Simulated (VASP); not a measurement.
# Which axis? Three views of B₂O₃

B₂O₃ in the trigonal space group P3₁21, a = 4.326 Å and c = 8.182 Å. Cell and atoms were relaxed with PBEsol with D3(BJ) dispersion in VASP.

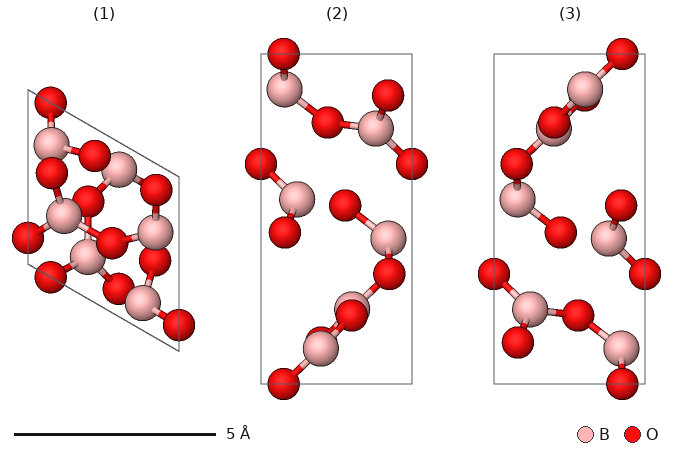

**Which panel looks down c?** Panel (1). Down c the outline of a hexagonal cell is a rhombus with angles of 60° and 120°, 4.33 Å on a side. The other two show rectangles of 3.75 by 8.18 Å, since a and b make an angle of 120° and so one of them is seen foreshortened.

Measured cost: 2.4 min on 8 MPI ranks of Intel Xeon 6975P-C (Granite Rapids), shared host (VASP, cell relaxation, PBEsol+D3(BJ), B2O3, 15 atoms, k-mesh 6×6×3, cutoff 520 eV).
